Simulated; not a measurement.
Run report: W3S, single-point calculation

The run: single-point calculation of W3S (slab, 4 atoms in the cell). Method and program: DFT, PBE, plane waves, PAW, PAW set soft_1, Ueff = 5 eV on W d, no spin polarisation.

The structure derives from an entry of the Crystallography Open Database. Figures and captions count atoms from 1; the log counts them from 0 in places.

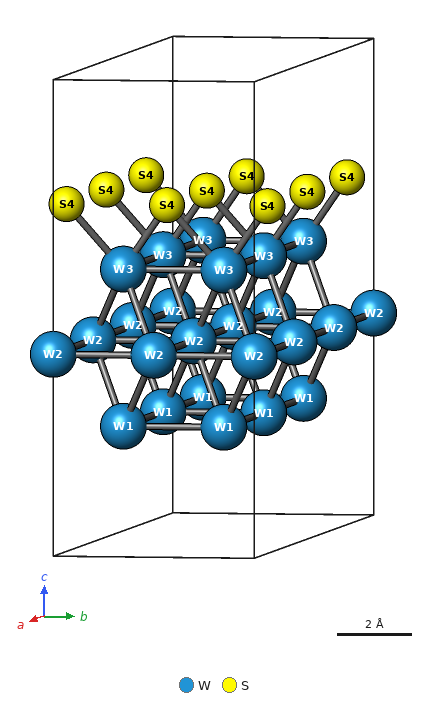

Fig. 1: The structure as given in the input (ball-and-stick view of the 3 × 2 repeat of the cell, with the vacuum cut short, seen slightly off an axis; atoms are numbered from 1 in the order of the input).

Input file
```yaml
crystal:
  lattice:
    - [2.7571643582, 0.0, 0.0]
    - [-0.9190547861, 2.599479486, 0.0]
    - [0.0, 0.0, 19.8562161274]
  atoms:
    - { symbol: W, position: [0.5, 0.5, 0.2014482505] }
    - { symbol: W, position: [0.0, 0.0, 0.3111437109] }
    - { symbol: W, position: [0.5, 0.5, 0.4208362799] }
    - { symbol: S, position: [0.6666666667, 1.0, 0.5141739005] }
kpoints:
  mp_grid: { grid: [10, 10, 1] }
hamiltonian:
  xc: pbe
  pseudopotentials: { kind: paw, paw: { folder: soft_1 } }
  hubbard: { sites: [{ species: W, l: d, u_eff: 5.0 }], double_counting: fll }
scf:
  occupations: { method: gaussian, width: 0.1 }
  convergence: { dr2_threshold: 1.0e-06 }
output:
  forces: true
  eigenvalues: true
efield:
  axis: 3
  dipole_correction: true
  ramp_width: 0.04
```

Machine: 1 thread of Arm Neoverse V2, 24 GiB of memory available, shared host.

Launch command:
```bash
dft run input.yaml --threads 1 --pin off --max-ram 3072MiB --backend cpu --events-out ev --progress --plain --runs-dir out
```

Output
```
Warning: scf.convergence.dr2_threshold = 1e-6 eV is looser than this run's default, which is 1e-7 eV or tighter. The error in the forces grows as the threshold's square root, so leave the key out unless less accurate forces are enough
W: projections on atomic orbitals take those of the free atom [Kr 4d10 4f14] 5s2 5p6 5d4 6s2, of charge +0.00 (hamiltonian.pseudopotentials.projection_atoms); the dataset's partial waves leave at most 6.5e-5 of an orbital's norm unspanned inside its sphere
S: projections on atomic orbitals take those of the free atom [Ne] 3s2 3p4, of charge +0.00 (hamiltonian.pseudopotentials.projection_atoms); the dataset's partial waves leave at most 1.5e-7 of an orbital's norm unspanned inside its sphere
Engine: dft, aarch64-unknown-linux-gnu
Pseudopotentials: kind: paw
Pseudopotential: W, paw, valence charge 14, recommended cutoff 420 eV (normal), [file]
Pseudopotential: S, paw, valence charge 6, recommended cutoff 420 eV (normal), [file]
Functional definition: PBE
  parameter kappa = 0.804
  parameter beta = 0.06672455060314922
  exchange = pbe_x(kappa = kappa, mu = beta*pi^2/3)
  correlation = pbe_c(beta = beta)
Crystal: 4 atoms, lattice volume = 142.313 Å³
Basis set: ecut = 420 eV, 2817 PW (Γ), exchange–correlation on 40×40×270 points (8 copies of the dense FFT grid, shifted against one another)
Bands: 29, of which v1, the nominal top of the filled ones, is band 24 counted from 1 (23 counted from 0)
Symmetry: 1 space group operations
Space group: P1 (ITA 1), of the structure as read, at distance tolerance 5.2e-5 Å
k-points: 52 of 100 (time reversal used)
Non-local potential: W, projectors of the file, l = 0: 3, l = 1: 2, l = 2: 2, l = 3: 1
Non-local potential: S, projectors of the file, l = 0: 2, l = 1: 2, l = 2: 1
PAW form: soft (Blöchl's): semilocal exchange-correlation on the pseudo side does not see the compensation charge
PAW one-centre angular grid: W, 590 points (default); XC on 64 Gauss nodes
PAW one-centre angular grid: S, 110 points (default); XC on 64 Gauss nodes
Initial density: superposition of atomic densities (neutral atoms: chi_scale 0, normalization atom)
Initial wavefunctions: pseudopotential atomic-orbital guess
Functional: x = pbe(κ = 0.804, μ = 0.2195149727645171), c = pbe(β = 0.06672455060314922)
SCF iter   1: F=—  HF=-32039.789320 eV  |F-HF|=—  |Δ(HF+E_count)|=         —  Δρ=4.22e-2  dr2=8.16e0  ethr=3.10e-3  p=-0.000 e·Å  D=-4.84e-8 V/Å  ΔV_dip=0.00 eV  dr2_dipole=1.29e-2  V_vac-E_F(+/−)=6.52/6.52 eV  ⟨swp⟩=8.8  Hψ=8490  notcnv=0
efield: sawtooth ramp at fractional position 0.8378 (placed from the atoms, in the widest stretch of the axis that holds none; the zero of the levels goes with the place), width 0.0400; the density the first Hamiltonian is built on has a dipole p = -0.000 e·Å; the dipole correction subtracts the counter field D = -4.84e-8 V/Å, which shifts the + side's vacuum level by +0.00 eV against the − side's; the planar-averaged density in the ramp window peaks in size at 3.5e-7 e/Å³
preconditioner: auto → LDOS  [metal: Δε(μ)=0.023 eV  Ē_g=6.160 eV  σ=0.100 eV  W_gap=0.13  n_scr=14 (ndim 8)  ℏωp=15.2 eV  f_vac=0.497  D(μ)=3.29/eV (n_scr^D=12)  β→1.0]
SCF iter   2: F=—  HF=-32039.763257 eV  |F-HF|=—  |Δ(HF+E_count)|=   2.61e-2  Δρ=1.86e-2  dr2=2.13e0  ethr=3.10e-3  p=0.031 e·Å  D=3.99e-2 V/Å  ΔV_dip=-0.79 eV  dr2_dipole=1.06e-1  V_vac-E_F(+/−)=4.83/5.62 eV  ⟨swp⟩=4.0  Hψ=3949  notcnv=0  defer=19
SCF iter   3: F=—  HF=-32039.699382 eV  |F-HF|=—  |Δ(HF+E_count)|=   6.39e-2  Δρ=7.66e-3  dr2=1.94e-1  ethr=3.10e-3  p=0.016 e·Å  D=2.07e-2 V/Å  ΔV_dip=-0.41 eV  dr2_dipole=4.00e-2  V_vac-E_F(+/−)=4.59/5.01 eV  ⟨swp⟩=2.7  Hψ=2213  notcnv=0  defer=19
SCF iter   4: F=—  HF=-32039.704319 eV  |F-HF|=—  |Δ(HF+E_count)|=   4.94e-3  Δρ=4.28e-3  dr2=4.23e-2  ethr=4.04e-4  p=0.009 e·Å  D=1.08e-2 V/Å  ΔV_dip=-0.22 eV  dr2_dipole=2.33e-3  V_vac-E_F(+/−)=4.66/4.88 eV  ⟨swp⟩=2.0  Hψ=1980  notcnv=0  defer=21
SCF iter   5: F=—  HF=-32039.708069 eV  |F-HF|=—  |Δ(HF+E_count)|=   3.75e-3  Δρ=2.19e-3  dr2=2.66e-2  ethr=8.80e-5  p=0.002 e·Å  D=2.50e-3 V/Å  ΔV_dip=-0.05 eV  dr2_dipole=1.03e-3  V_vac-E_F(+/−)=4.72/4.77 eV  ⟨swp⟩=2.2  Hψ=2255  notcnv=0  defer=21
SCF iter   6: F=—  HF=-32039.708129 eV  |F-HF|=—  |Δ(HF+E_count)|=   5.97e-5  Δρ=1.24e-3  dr2=8.28e-3  ethr=5.55e-5  p=0.001 e·Å  D=1.59e-3 V/Å  ΔV_dip=-0.03 eV  dr2_dipole=1.59e-3  V_vac-E_F(+/−)=4.70/4.73 eV  ⟨swp⟩=1.4  Hψ=1602  notcnv=0  defer=21
SCF iter   7: F=—  HF=-32039.708469 eV  |F-HF|=—  |Δ(HF+E_count)|=   3.40e-4  Δρ=6.00e-4  dr2=5.67e-4  ethr=1.73e-5  p=-0.000 e·Å  D=-1.88e-4 V/Å  ΔV_dip=0.00 eV  dr2_dipole=4.52e-5  V_vac-E_F(+/−)=4.72/4.71 eV  ⟨swp⟩=2.0  Hψ=1950  notcnv=0  defer=21
SCF iter   8: F=—  HF=-32039.708717 eV  |F-HF|=—  |Δ(HF+E_count)|=   2.48e-4  Δρ=3.37e-4  dr2=1.46e-4  ethr=1.18e-6  p=0.000 e·Å  D=1.22e-4 V/Å  ΔV_dip=-0.00 eV  dr2_dipole=3.37e-5  V_vac-E_F(+/−)=4.71/4.71 eV  ⟨swp⟩=3.0  Hψ=2535  notcnv=0  defer=22
SCF iter   9: F=—  HF=-32039.708929 eV  |F-HF|=—  |Δ(HF+E_count)|=   2.12e-4  Δρ=1.80e-4  dr2=4.44e-5  ethr=3.03e-7  p=-0.000 e·Å  D=-2.48e-5 V/Å  ΔV_dip=0.00 eV  dr2_dipole=1.43e-5  V_vac-E_F(+/−)=4.71/4.71 eV  ⟨swp⟩=2.9  Hψ=2631  notcnv=0  defer=22
SCF iter  10: F=—  HF=-32039.709002 eV  |F-HF|=—  |Δ(HF+E_count)|=   7.24e-5  Δρ=1.06e-4  dr2=2.21e-5  ethr=9.24e-8  p=-0.000 e·Å  D=-9.31e-5 V/Å  ΔV_dip=0.00 eV  dr2_dipole=2.71e-7  V_vac-E_F(+/−)=4.71/4.71 eV  ⟨swp⟩=2.6  Hψ=2387  notcnv=0  defer=22
SCF iter  11: F=—  HF=-32039.709020 eV  |F-HF|=—  |Δ(HF+E_count)|=   1.86e-5  Δρ=5.33e-5  dr2=5.30e-6  ethr=4.60e-8  p=-0.000 e·Å  D=-1.77e-4 V/Å  ΔV_dip=0.00 eV  dr2_dipole=1.50e-6  V_vac-E_F(+/−)=4.71/4.71 eV  ⟨swp⟩=2.3  Hψ=2067  notcnv=0  defer=22
SCF iter  12: F=—  HF=-32039.709028 eV  |F-HF|=—  |Δ(HF+E_count)|=   7.05e-6  Δρ=2.89e-5  dr2=3.77e-6  ethr=1.10e-8  p=-0.000 e·Å  D=-1.93e-4 V/Å  ΔV_dip=0.00 eV  dr2_dipole=1.22e-6  V_vac-E_F(+/−)=4.71/4.71 eV  ⟨swp⟩=3.0  Hψ=2596  notcnv=0  defer=22
SCF iter  13: F=—  HF=-32039.709029 eV  |F-HF|=—  |Δ(HF+E_count)|=   1.75e-6  Δρ=2.02e-5  dr2=3.22e-6  ethr=7.86e-9  p=-0.000 e·Å  D=-1.70e-4 V/Å  ΔV_dip=0.00 eV  dr2_dipole=1.21e-6  V_vac-E_F(+/−)=4.71/4.71 eV  ⟨swp⟩=2.2  Hψ=1999  notcnv=0  defer=22
SCF iter  14: F=—  HF=-32039.709030 eV  |F-HF|=—  |Δ(HF+E_count)|=   2.89e-7  Δρ=1.65e-5  dr2=2.76e-6  ethr=6.70e-9  p=-0.000 e·Å  D=-1.84e-4 V/Å  ΔV_dip=0.00 eV  dr2_dipole=1.08e-6  V_vac-E_F(+/−)=4.71/4.71 eV  ⟨swp⟩=1.8  Hψ=1662  notcnv=0  defer=22
SCF iter  15: F=-32039.709030 eV  HF=-32039.709030 eV  |F-HF|=6.40e-8  |Δ(HF+E_count)|=   2.31e-7  Δρ=8.60e-6  dr2=1.43e-7  ethr=2.08e-9  p=-0.000 e·Å  D=-1.83e-4 V/Å  ΔV_dip=0.00 eV  dr2_dipole=3.47e-8  V_vac-E_F(+/−)=4.71/4.71 eV  ⟨swp⟩=8.8  Hψ=7237  notcnv=0
SCF 1 converged in 15 iterations: F = -32039.709030 eV  dr2 = 1.43e-7
  greatest PAW one-centre occupation: 0.999 electrons in one spin orbital (limit 2), on the W atom at site 1 (counted from 0), in its partial waves of l = 0
```

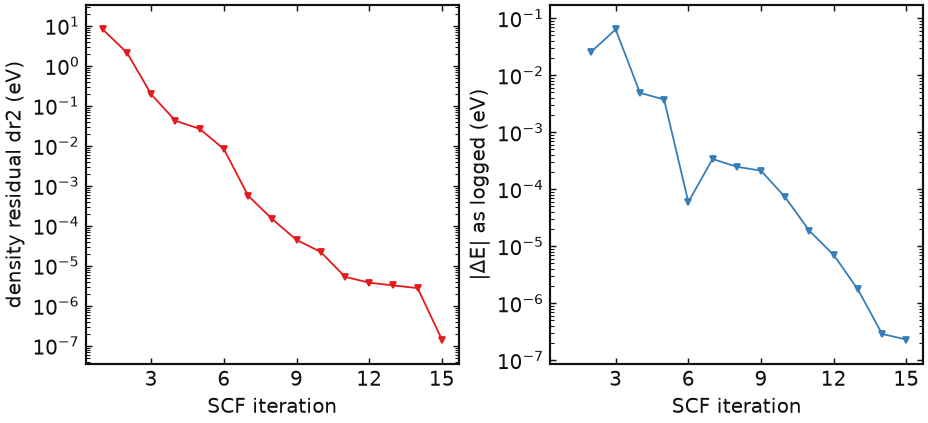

Fig. 2: Convergence of the self-consistent field: density residual dr2 and size of the energy change against the SCF iteration. The residual falls at every step.

```
SCF converged after 15 iterations
Free energy (F): -32039.709030 eV
Harris-Foulkes:  -32039.709030 eV  (|F-HF|=6.40e-8)
Internal energy: -32039.690625 eV  (E = F + TS)
E sigma→0 (E₀):  -32039.699827 eV
Entropy (-TS):   -0.018405 eV (-4.601 meV/atom)
Fermi energy:    5.955373 eV
Dipole field:    D = -0.000480 V/Å  (p = -0.000378 e·Å, saw-weighted, corrected)
Work function:   Φ+ = 4.7163 eV   Φ− = 4.7067 eV
Levels:          The Fermi level and band energies are counted from a zero that moves with the ramp; work functions are not
--- Per-component energies (eV) ---
  E_band       = -947.386842
  E_kinetic    = 1374.751051
  E_local      = -38896.326551  (includes V_loc(G=0)·N_el)
  E_nonlocal   = -40.206796
  E_hartree    = 18945.197263
  E_xc         = -891.673345
  E_vxc        = -776.248387  (∫ρ·V_xc dr)
  E_hubbard    = 17.715518  (on-site DFT+U / exact-exchange correction)
  E_vhub       = -1.951276  (the Hubbard potential's part of the band-sum identity)
  E_paw        = -26342.629908  (= ΣΔE_a)
  E_vpaw       = -497.808862  (= ΣTr[D̂ρ^β])
  E_aug_tail   = 0.000445  (compensation charges beyond the density's cutoff)
  E_efield     = 0.000000  (sawtooth field / dipole correction)
  E_vefield    = -0.009745  (∫n·V_field dr)
  E_ewald      = 13793.481699
  E_smearing   = -0.018405  (= −TS)
  E_closure    = 0.000000  (closes the sum)
  Σ components = -32039.709030   (vs F -32039.709030, Δ=0.00e0)
--- Forces (eV/Å), atoms counted from 1 ---
  atom   1  W      0.01234530     0.07488723    -0.26275010
  atom   2  W     -0.26354219    -0.27791984    -0.77806769
  atom   3  W      0.04814021    -1.20295054     0.87185902
  atom   4  S      0.20304439     1.40595364     0.16903033
  max |Σ_I F_I| component: 7.16e-5 eV/Å
--- Band table (eV; the first three rows and the last of 52) ---
  k-point 0: bands = ["-68.1791", "-67.9787", "-67.8951", "-32.8866", "-32.4658", "-32.1997", "-31.8562", "-31.8320", "-31.8270", "-31.6744", "-31.5567", "-31.5117", "-9.7040", "-2.8185", "-1.3555", "-0.0530", "1.6715", "2.3939", "3.0478", "4.0289", "4.2865", "4.5550", "4.8755", "5.7754", "6.1274", "6.8163", "7.6373", "8.4009", "8.5489"]
  k-point 1: bands = ["-68.1724", "-67.9718", "-67.8922", "-32.8601", "-32.4822", "-32.2371", "-31.9301", "-31.8848", "-31.8034", "-31.7170", "-31.5998", "-31.5480", "-9.5398", "-2.4887", "-1.0498", "0.2612", "1.6224", "2.3888", "3.1274", "3.7116", "4.0440", "4.2493", "4.9977", "5.6158", "6.0748", "6.6415", "7.7827", "8.1799", "8.5015"]
  k-point 2: bands = ["-68.1553", "-67.9537", "-67.8851", "-32.7926", "-32.5540", "-32.3702", "-32.0597", "-31.9802", "-31.9156", "-31.7619", "-31.7119", "-31.5589", "-9.0763", "-1.6285", "-0.3520", "0.7948", "1.3227", "2.4946", "2.8042", "3.4210", "3.6497", "3.7627", "4.6247", "5.9427", "6.1318", "6.6900", "7.8960", "8.1956", "8.4632"]
  k-point 51: bands = ["-68.0656", "-67.8643", "-67.7981", "-32.9697", "-32.7200", "-32.6514", "-32.5515", "-32.4764", "-32.2769", "-32.2643", "-31.9644", "-31.7996", "-6.1070", "-1.4050", "0.6518", "0.7802", "1.4339", "1.9292", "2.1122", "2.9158", "3.6326", "4.5712", "5.2564", "7.3183", "7.5076", "7.8348", "8.4574", "9.2547", "10.5760"]
Occupation matrices written to [file]
```

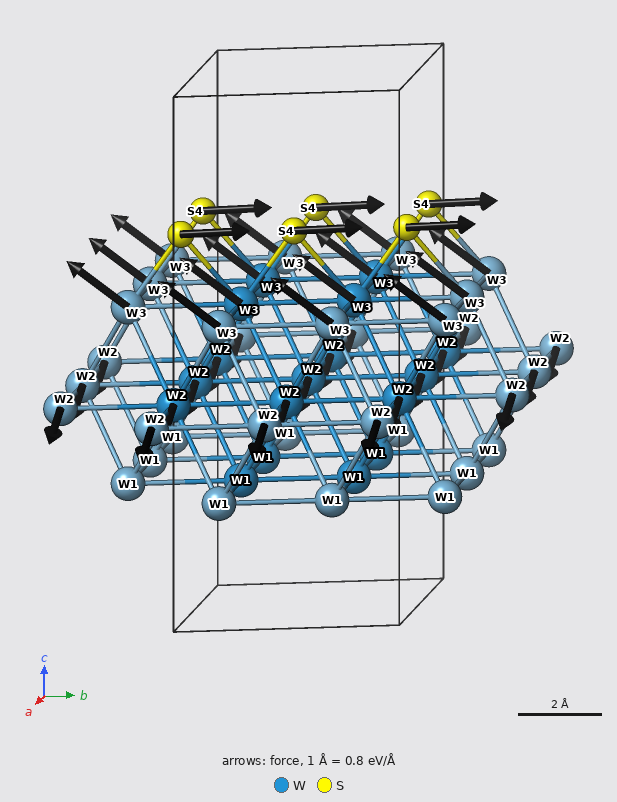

Fig. 3: Forces on the atoms as black arrows (ball-and-stick view of the 2 × 2 repeat of the cell, with the vacuum cut short, seen slightly off an axis; neighbours outside the cell are drawn fainter; atoms are numbered from 1 in the order of the input). The largest act on W3 (1.49 eV/Å); S4 (1.43 eV/Å); W2 (0.87 eV/Å). The geometry is not a stationary point of this energy.

Key numbers

- outcome: converged
- electrons treated: 48
- free energy: −32039.7090 eV
- Fermi energy: 5.955 eV
- gap on the k-point mesh: none (metallic)
- largest force (length of the vector): 1.486 eV/Å
- wall time: 27 s
- peak memory: 0.51 GiB

Remarks

Settings chosen away from the usual ones: hamiltonian.hubbard set to {"sites": [{"species": "W", "l": "d", "u_eff": 5.0}], "double_counting": "fll"}; scf.convergence.dr2_threshold set to 1e-06; basis.ecutwfc removed. Warnings of the run: the SCF threshold is loose for the printed forces. Spin–orbit coupling is left out, which matters for W.
